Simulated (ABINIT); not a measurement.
# MgTe (Fm-3m): a self-consistent loop beyond G0W0, cycle by cycle

How far does self-consistency move the gap of MgTe (Fm-3m)?

Program: ABINIT 10.8.3. Level of theory: LDA and many-body steps on it, plane waves. Results are calculated unless marked as measured.

**1. The starting structure**

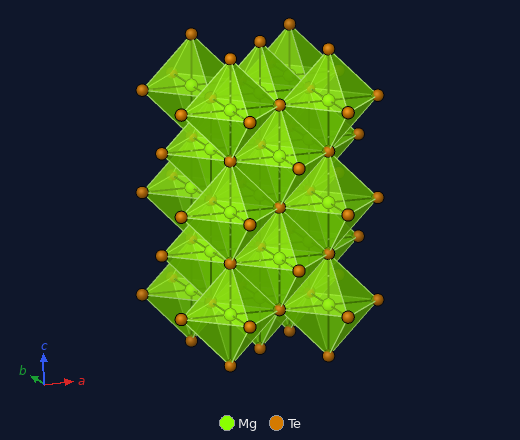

Start, viewed slightly off an axis; magnesium green, tellurium orange. 1×1×2 cells are drawn. This picture shows the conventional cell, with its axes. Some periodic images of atoms are drawn too.

The cell and positions are those that the Materials Project relaxed with its own functionals (PBE, PBE+U or r2SCAN), kept fixed. This is not the form that MgTe usually takes at ambient conditions. Spin-orbit coupling is left out unless a step names it.

**2. Empty states on the mesh, 4×4×4 mesh, 88 bands**

This step: ABINIT 10.8.3; DFT, LDA, plane waves, norm-conserving pseudopotentials.

The sums over transitions need many empty states on a uniform mesh; this step solves for them.

Contents of run.abi:

```
acell 3*1.0 Angstrom
rprim 
  -0.000000000000 2.972395220000 2.972395220000
  2.972395220000 0.000000000000 2.972395220000
  2.972395220000 2.972395220000 0.000000000000
ntypat 2
znucl 12 52
natom 2
typat 1 2
xred 
  0.000000000000 0.000000000000 0.000000000000
  0.500000000000 0.500000000000 0.500000000000
pp_dirpath "pseudos"
pseudos "Mg.upf, Te.upf"
ecut 39
ngkpt 4 4 4
nshiftk 1
shiftk 0 0 0
kptopt 1
chksymbreak 0
iscf -2
irdden 1
istwfk *1
nband 88
nbdbuf 8
tolwfr 1e-09
nstep 60
prtvol 0
indata_prefix "in"
outdata_prefix "out"
tmpdata_prefix "tmp"
```

The run is started by

```
$ OMP_NUM_THREADS=1 mpirun -n 8 abinit run.abi > log
```

Numbers of over 12 decimals in the logs are rounded to 6 here.

What it wrote:

```text
.Version 10.8.3 of ABINIT. v10.8.2 released Aug 2026.

 Symmetries : space group Fm -3 m (#225); Bravais cF (face-center cubic)
[... echo of the input left out ...]
== DATASET  1 ==================================================================
-   mpi_nproc: 8, omp_nthreads: 1 (-1 if OMP is not activated)

--- !DatasetInfo
iteration_state: {dtset: 1, }
dimensions: {natom: 2, nkpt: 8, mband: 88, nsppol: 1, nspinor: 1, nspden: 1, mpw: 4156, }
cutoff_energies: {ecut:  39.0, pawecutdg:  -1.0, }
[...]
2.22812    2.22812    2.23161    2.23161    2.23161    2.28008    2.28008    2.28008
   2.50029    2.56865    2.61846    2.61850    2.61853    2.68083    2.68137    2.68179
 prteigrs : prtvol=0 or 1, do not print more k-points.

== END DATASET(S) ==============================================================
================================================================================

 -outvars: echo values of variables after computation  --------
            nband          88
             nkpt           8
          spgroup         225
 [... the other variables as echoed above ...]

 Calculation completed.
```

It took 9.9 s on 8 MPI ranks of Arm Neoverse V1, shared host; peak memory 0.58 GiB; 79 s of CPU time.

This step gave:

```
gap                                                           : 0.3557 eV
k of the valence top                                          : 0, 0, 0
k of the conduction bottom                                    : 0.5, 0.5, 0
least direct gap                                              : 2.000 eV
k points computed                                             : 8
lowest point of the top converged band, above the valence top : 55.1795 eV
```

On this mesh the gap is 0.356 eV.

The density comes from a self-consistent run that is not shown.

**3. Screening, 4×4×4 mesh, 80 bands, screening to 130.6 eV**

The RPA dielectric matrix is built and inverted for each q.

This step: RPA screening on LDA, plane waves, norm-conserving pseudopotentials.

run.abi: that of step 2 with these lines changed.

```diff
@@ -20,10 +20,11 @@
 chksymbreak 0
-iscf -2
-irdden 1
 istwfk *1
-nband 88
-nbdbuf 8
-tolwfr 1e-09
-nstep 60
-prtvol 0
+occopt 1
+irdwfk 1
+optdriver 3
+nband 80
+ecuteps 4.8
+inclvkb 2
+awtr 1
+symchi 1
 indata_prefix "in"
```

What it wrote:

```text
.Version 10.8.3 of ABINIT. v10.8.2 released Aug 2026.

 Symmetries : space group Fm -3 m (#225); Bravais cF (face-center cubic)
[... echo of the input left out ...]
== DATASET  1 ==================================================================
-   mpi_nproc: 8, omp_nthreads: 1 (-1 if OMP is not activated)

--- !DatasetInfo
iteration_state: {dtset: 1, }
dimensions: {natom: 2, nkpt: 8, mband: 80, nsppol: 1, nspinor: 1, nspden: 1, mpw: 4156, }
cutoff_energies: {ecut:  39.0, pawecutdg:  -1.0, }
electrons: {nelect:   3.40000000E+01, charge:   0.00000000E+00, occopt:   1.00000000E+00, tsmear:   1.00000000E-02, }

 SCREENING: Calculation of the susceptibility and dielectric matrices

 Based on a program developped by R.W. Godby, V. Olevano, G. Onida, and L. Reining.
 Incorporated in ABINIT by V. Olevano, G.-M. Rignanese, and M. Torrent.
.Using double precision arithmetic ; gwpc =  8

[... cell and pseudopotentials left out ...]
--------------------------------------------------------------------------------

 ==== K-mesh for the wavefunctions ====
 Number of points in the irreducible wedge :     8
[... list of points left out ...]
 Together with 48 symmetry operations and time-reversal symmetry
 yields    64 points in the full Brillouin Zone.

 ==== Q-mesh for the screening function ====
 Number of points in the irreducible wedge :     8
[... list of points left out ...]
 Together with 48 symmetry operations and time-reversal symmetry
 yields    64 points in the full Brillouin Zone.

 setmesh: FFT mesh size selected  =    30x   30x   30
          total number of points  =        27000

 vcoul_init : cutoff-mode = AUXILIARY_FUNCTION
 q-points for optical limit:   1
     1)      0.000010    0.000020    0.000030

- screening: taking advantage of time-reversal symmetry
- Maximum band index for partially occupied states nbvw = 17
- Remaining bands to be divided among processors   nbcw = 63
- Number of bands treated by each node ~7

 Number of electrons calculated from density =   34.0000; Expected =   34.0000
 average of density, n =  0.095925
 r_s =    1.3552
 omega_plasma =   29.8760 [eV]

 calculating chi0 at frequencies [eV] :
  1    0.000000E+00    0.000000E+00
  2    0.000000E+00    2.987596E+01

--------------------------------------------------------------------------------
  q-point number  1        q = ( 0.000000, 0.000000, 0.000000) [r.l.u.]
--------------------------------------------------------------------------------
[... chi0 elements left out ...]
 For q-point:  0.000010 0.000020 0.000030
  dielectric constant =  13.5595
  dielectric constant without local fields =  15.5287

  Average fulfillment of the sum rule on Im[epsilon] for q-point    1 :     44.30  [%]
[... wings left out ...]
  q-point number  2        q = ( 0.250000, 0.000000, 0.000000) [r.l.u.]
--------------------------------------------------------------------------------
[... chi0 elements left out ...]
  Average fulfillment of the sum rule on Im[epsilon] for q-point    2 :     54.61  [%]

 [... 6 further q-points ...]
```

Elapsed: 14 s, on 8 MPI ranks; peak memory 1.5 GiB; 1.9 min of CPU time.

Numbers from this step:

| Item | Value |
| --- | --- |
| ε∞ with local fields, on this mesh, along the program's q direction | 13.56 |
| the same without local fields | 15.53 |
| plasma frequency | 29.88 eV |
| plane waves in the screening matrix | 169 |

Local fields lower ε∞ by 13 %. On a Γ-centred mesh this coarse the value itself is usually too large, while a short band sum pulls it down.

**4. G0W0**

The self-energy is evaluated for the states that the input lists, and the levels follow from it, in one-shot runs by the linearised quasiparticle equation.

This step: G0W0 on LDA, plane waves, norm-conserving pseudopotentials.

run.abi: that of step 3 with these lines changed.

```diff
@@ -23,8 +23,17 @@
 irdwfk 1
-optdriver 3
+optdriver 4
 nband 80
+gwcalctyp 0
+ecutsigx 39
+symsigma 1
+nkptgw 2
+kptgw 
+  0.0000000000 0.0000000000 0.0000000000
+  0.5000000000 0.5000000000 0.0000000000
+bdgw 
+  15 21
+  16 19
 ecuteps 4.8
-inclvkb 2
-awtr 1
-symchi 1
+irdscr 1
+ppmodel 1
 indata_prefix "in"
```

What it wrote:

```text
.Version 10.8.3 of ABINIT. v10.8.2 released Aug 2026.

 Symmetries : space group Fm -3 m (#225); Bravais cF (face-center cubic)
[... echo of the input left out ...]
== DATASET  1 ==================================================================
-   mpi_nproc: 8, omp_nthreads: 1 (-1 if OMP is not activated)

--- !DatasetInfo
iteration_state: {dtset: 1, }
dimensions: {natom: 2, nkpt: 8, mband: 80, nsppol: 1, nspinor: 1, nspden: 1, mpw: 4156, }
cutoff_energies: {ecut:  39.0, pawecutdg:  -1.0, }
electrons: {nelect:   3.40000000E+01, charge:   0.00000000E+00, occopt:   1.00000000E+00, tsmear:   1.00000000E-02, }

 SIGMA: Calculation of the GW corrections

 Based on a program developped by R.W. Godby, V. Olevano, G. Onida, and L. Reining.
 Incorporated in ABINIT by V. Olevano, G.-M. Rignanese, and M. Torrent.
.Using double precision arithmetic ; gwpc =  8

[... cell and pseudopotentials left out ...]
--------------------------------------------------------------------------------

 ==== K-mesh for the wavefunctions ====
 Number of points in the irreducible wedge :     8
[... list of points left out ...]
 Together with 48 symmetry operations and time-reversal symmetry
 yields    64 points in the full Brillouin Zone.

 ==== Q-mesh for screening function ====
 Number of points in the irreducible wedge :     8
[... list of points left out ...]
 Together with 48 symmetry operations and time-reversal symmetry
 yields    64 points in the full Brillouin Zone.

 vcoul_init : cutoff-mode = AUXILIARY_FUNCTION
 q-points for optical limit:   1
     1)      0.000010    0.000020    0.000030
 setmesh: FFT mesh size selected  =    45x   45x   45
          total number of points  =        91125

 Number of electrons calculated from density =   34.0000; Expected =   34.0000
 average of density, n =  0.095925
 r_s =    1.3552
 omega_plasma =   29.8760 [eV]

 === KS Band Gaps ===
  >>>> For spin  1
   Minimum direct gap =   2.0004 [eV], located at k-point      :   0.0000  0.0000  0.0000
   Fundamental gap    =   0.3557 [eV], Top of valence bands at :   0.0000  0.0000  0.0000
                                       Bottom of conduction at :   0.5000  0.5000  0.0000
 SIGMA fundamental parameters:
 PLASMON POLE MODEL  1
 number of plane-waves for SigmaX                 4111
 number of plane-waves for SigmaC and W            169
 number of plane-waves for wavefunctions          4111
 number of bands                                    80
 number of independent spin polarizations            1
 number of spinorial components                      1
 number of k-points in IBZ                           8
 number of q-points in IBZ                           8
 number of symmetry operations                      48
 number of k-points in BZ                           64
 number of q-points in BZ                           64
 number of frequencies for dSigma/dE                 9
 frequency step for dSigma/dE [eV]                0.25
 number of omega for Sigma on real axis              0
 max omega for Sigma on real axis  [eV]           0.00
 zcut for avoiding poles [eV]                     0.10

 EPSILON^-1 parameters (SCR file):
 dimension of the eps^-1 matrix on file            169
 dimension of the eps^-1 matrix used               169
 number of plane-waves for wavefunctions          4111
 number of bands                                    80
 number of q-points in IBZ                           8
 number of frequencies                               2
 number of real frequencies                          1
 number of imag frequencies                          1

 matrix elements of self-energy operator (all in [eV])

 Perturbative Calculation

--- !SelfEnergy_ee
iteration_state: {dtset: 1, }
kpoint     : [   0.000,    0.000,    0.000, ]
spin       : 1
KS_gap     :    2.000
QP_gap     :    3.083
Delta_QP_KS:    1.082
data: !SigmaeeData |
     Band     E0 <VxcDFT>   SigX SigC(E0)      Z dSigC/dE  Sig(E)    E-E0       E
       15   5.424 -13.278 -14.991   1.397   0.794  -0.260 -13.528  -0.250   5.173
       16   5.424 -13.278 -14.991   1.397   0.794  -0.260 -13.528  -0.250   5.173
       17   5.424 -13.278 -14.991   1.397   0.794  -0.260 -13.528  -0.250   5.173
       18   7.424 -12.181  -7.475  -3.673   0.806  -0.241 -11.349   0.832   8.256
       19  11.498  -9.045  -4.337  -4.210   0.802  -0.248  -8.646   0.400  11.898
       20  11.498  -9.045  -4.337  -4.210   0.802  -0.248  -8.646   0.400  11.898
       21  11.498  -9.045  -4.337  -4.210   0.802  -0.248  -8.646   0.400  11.898

--- !SelfEnergy_ee
iteration_state: {dtset: 1, }
kpoint     : [   0.500,    0.500,    0.000, ]
spin       : 1
KS_gap     :    2.163
QP_gap     :    3.069
Delta_QP_KS:    0.906
data: !SigmaeeData |
     Band     E0 <VxcDFT>   SigX SigC(E0)      Z dSigC/dE  Sig(E)    E-E0       E
       16   3.617 -11.998 -14.351   1.800   0.785  -0.275 -12.432  -0.434   3.183
       17   3.617 -11.998 -14.351   1.800   0.785  -0.275 -12.432  -0.434   3.183
       18   5.780 -10.268  -6.452  -3.228   0.803  -0.245  -9.796   0.472   6.251
       19   8.541  -8.367  -4.271  -3.757   0.810  -0.235  -8.093   0.274   8.815

== END DATASET(S) ==============================================================
================================================================================

 -outvars: echo values of variables after computation  --------
           etotal      0.0000000000E+00
            nband          80
             nkpt           8
          spgroup         225
 [... the other variables as echoed above ...]

 Calculation completed.
```

The job ended after 5 s (8 MPI ranks; peak memory 1.6 GiB; 39 s of CPU time).

Numbers from this step:

```yaml
g0w0_gap_on_the_points_computed: 1.078 eV
starting_gap_on_the_mesh: 0.3557 eV
k_of_the_valence_top: 0, 0, 0
k_of_the_conduction_bottom: 0.5, 0.5, 0
z_at_the_valence_top: 0.794
z_at_the_conduction_bottom: 0.803
least_direct_g0w0_gap_on_the_computed_points: 3.068 eV
```

The gap on the mesh goes from 0.36 eV to 1.08 eV, a correction of +0.72 eV.

**5. evGW0, cycle 1**

This step: evGW0 on LDA, plane waves, norm-conserving pseudopotentials.

run.abi: that of step 4 with these lines changed.

```diff
@@ -25,12 +25,24 @@
 nband 80
-gwcalctyp 0
+gwcalctyp 10
 ecutsigx 39
 symsigma 1
-nkptgw 2
+nkptgw 8
 kptgw 
   0.0000000000 0.0000000000 0.0000000000
+  0.2500000000 0.0000000000 0.0000000000
+  0.5000000000 0.0000000000 0.0000000000
+  0.2500000000 0.2500000000 0.0000000000
+  0.5000000000 0.2500000000 0.0000000000
+  -0.2500000000 0.2500000000 0.0000000000
   0.5000000000 0.5000000000 0.0000000000
+  -0.2500000000 0.5000000000 0.2500000000
 bdgw 
-  15 21
-  16 19
+  15 27
+  15 27
+  15 27
+  15 27
+  15 27
+  15 27
+  15 27
+  15 27
 ecuteps 4.8
```

What it wrote:

```text
.Version 10.8.3 of ABINIT. v10.8.2 released Aug 2026.

 Symmetries : space group Fm -3 m (#225); Bravais cF (face-center cubic)
[... echo of the input left out ...]
== DATASET  1 ==================================================================
-   mpi_nproc: 8, omp_nthreads: 1 (-1 if OMP is not activated)

--- !DatasetInfo
iteration_state: {dtset: 1, }
dimensions: {natom: 2, nkpt: 8, mband: 80, nsppol: 1, nspinor: 1, nspden: 1, mpw: 4156, }
cutoff_energies: {ecut:  39.0, pawecutdg:  -1.0, }
electrons: {nelect:   3.40000000E+01, charge:   0.00000000E+00, occopt:   1.00000000E+00, tsmear:   1.00000000E-02, }

 SIGMA: Calculation of the GW corrections

 Based on a program developped by R.W. Godby, V. Olevano, G. Onida, and L. Reining.
 Incorporated in ABINIT by V. Olevano, G.-M. Rignanese, and M. Torrent.
.Using double precision arithmetic ; gwpc =  8

[... cell and pseudopotentials left out ...]
--------------------------------------------------------------------------------

 ==== K-mesh for the wavefunctions ====
 Number of points in the irreducible wedge :     8
[... list of points left out ...]
 Together with 48 symmetry operations and time-reversal symmetry
 yields    64 points in the full Brillouin Zone.

 ==== Q-mesh for screening function ====
 Number of points in the irreducible wedge :     8
[... list of points left out ...]
 Together with 48 symmetry operations and time-reversal symmetry
 yields    64 points in the full Brillouin Zone.

 vcoul_init : cutoff-mode = AUXILIARY_FUNCTION
 q-points for optical limit:   1
     1)      0.000010    0.000020    0.000030
 setmesh: FFT mesh size selected  =    45x   45x   45
          total number of points  =        91125

 Number of electrons calculated from density =   34.0000; Expected =   34.0000
[...]
spin       : 1
KS_gap     :    2.163
QP_gap     :    3.069
Delta_QP_KS:    0.906
data: !SigmaeeData |
     Band     E_DFT   <VxcDFT>   E(N-1)  <Hhartree>   SigX  SigC[E(N-1)]    Z     dSigC/dE  Sig[E(N)]  DeltaE  E(N)_pert E(N)_diago
[...]
--- !SelfEnergy_ee
iteration_state: {dtset: 1, }
kpoint     : [  -0.250,    0.500,    0.250, ]
spin       : 1
KS_gap     :    5.951
QP_gap     :    6.945
Delta_QP_KS:    0.994
data: !SigmaeeData |
     Band     E_DFT   <VxcDFT>   E(N-1)  <Hhartree>   SigX  SigC[E(N-1)]    Z     dSigC/dE  Sig[E(N)]  DeltaE  E(N)_pert E(N)_diago
[...]
26    20.153    -8.126    20.153    28.280    -1.750    -6.085     0.727    -0.376    -7.915     0.212    20.365    20.553
       27    20.293   -10.781    20.293    31.074    -3.954    -6.153     0.712    -0.404   -10.301     0.481    20.773    20.967

 New Fermi energy :        2.108569E-01 Ha ,    5.737708E+00 eV

 === QP Band Gaps ===
  >>>> For spin  1
   Minimum direct gap =   3.3038 [eV], located at k-point      :   0.5000  0.5000  0.0000
   Fundamental gap    =   1.2589 [eV], Top of valence bands at :   0.0000  0.0000  0.0000
                                       Bottom of conduction at :   0.5000  0.5000  0.0000

 writing QP data on file : out_QPS

 Convergence of QP corrections
 >>>>> For spin  1 <<<<<
.  kptgw no:  1; Maximum DeltaE = (   0.000   0.000) for band index:  4
.  kptgw no:  2; Maximum DeltaE = (   0.400   0.000) for band index:  7
.  kptgw no:  3; Maximum DeltaE = (   0.741   0.000) for band index:  8
[...]
.  kptgw no:  7; Maximum DeltaE = (   0.520   0.000) for band index:  8
.  kptgw no:  8; Maximum DeltaE = (   0.827   0.002) for band index:  9

== END DATASET(S) ==============================================================
================================================================================

 -outvars: echo values of variables after computation  --------
           etotal      0.0000000000E+00
            nband          80
             nkpt           8
          spgroup         225
 [... the other variables as echoed above ...]

 Calculation completed.
```

Elapsed: 45 s, on 8 MPI ranks; peak memory 2.6 GiB; 5.9 min of CPU time.

Numbers from this step:

```
quasiparticle gap on the mesh                         : 1.259 eV
gap of the density functional on the mesh             : 0.3557 eV
k of the valence top                                  : 0, 0, 0
k of the conduction bottom                            : 0.5, 0.5, 0
Z at the valence top                                  : 0.794
Z at the conduction bottom                            : 0.803
least direct quasiparticle gap on the computed points : 3.304 eV
```

Against G0W0 in ABINIT (4×4×4 mesh, 80 bands, screening to 130.6 eV, Godby-Needs plasmon pole), the gap moves by +0.181 eV. This first cycle still uses the starting levels; it takes the full correction, at all points of the mesh, and its linearised value is 1.078 eV.

**6. evGW0, cycle 2**

The corrected levels of the last cycle go back in.

run.abi: that of step 5 with these lines changed.

```diff
@@ -50,2 +50,3 @@
 ppmodel 1
+irdqps 1
 indata_prefix "in"
```

What it wrote:

```text
.Version 10.8.3 of ABINIT. v10.8.2 released Aug 2026.

 Symmetries : space group Fm -3 m (#225); Bravais cF (face-center cubic)
[... echo of the input left out ...]
== DATASET  1 ==================================================================
-   mpi_nproc: 8, omp_nthreads: 1 (-1 if OMP is not activated)

--- !DatasetInfo
iteration_state: {dtset: 1, }
dimensions: {natom: 2, nkpt: 8, mband: 80, nsppol: 1, nspinor: 1, nspden: 1, mpw: 4156, }
cutoff_energies: {ecut:  39.0, pawecutdg:  -1.0, }
[...]
.  kptgw no:  3; Maximum DeltaE = (  -0.046   0.001) for band index:  1
[...]
.  kptgw no:  7; Maximum DeltaE = (  -0.075   0.005) for band index: 13
.  kptgw no:  8; Maximum DeltaE = (  -0.094   0.002) for band index:  8

== END DATASET(S) ==============================================================
================================================================================

 -outvars: echo values of variables after computation  --------
           etotal      0.0000000000E+00
            nband          80
             nkpt           8
          spgroup         225
 [... the other variables as echoed above ...]

 Calculation completed.
```

Elapsed: 45 s, on 8 MPI ranks; peak memory 2.6 GiB.

This step gave:

| Quantity | Value |
| --- | --- |
| quasiparticle gap on the mesh | 1.166 eV |
| gap of the density functional on the mesh | 0.3557 eV |
| k of the valence top | 0, 0, 0 |
| k of the conduction bottom | 0.5, 0.5, 0 |
| least direct quasiparticle gap on the computed points | 3.176 eV |

Against the cycle before, the gap moves by −0.093 eV.

[end of part 1 of 3]

[Paths, hosts, dates, memory and timing lines, banners, echoed tables and standing remarks are left out of the program output.]

[Logs are printed without paths, hosts, clocks, repeated set-up lines and the standing remarks that a program may print on its own settings, such as how far it seeks lower states.]

[Runs of the session that timed out or met a known fault of the program may be left out.]

[Hosts, paths, dates, database ids (printed as entryN), source tags and the programs' standing remarks are cut or masked in the printed files.]

[G0W0 gaps are taken among the corrected bands and points alone; a level outside them can change the order at an edge.]

[Where the unnamed code stands beside ABINIT at settings called matched, ABINIT's density can come from a denser mesh and the files from another edition; pairs whose starting gaps differed by over 0.03 eV were left out, so agreement reads better than it is.]
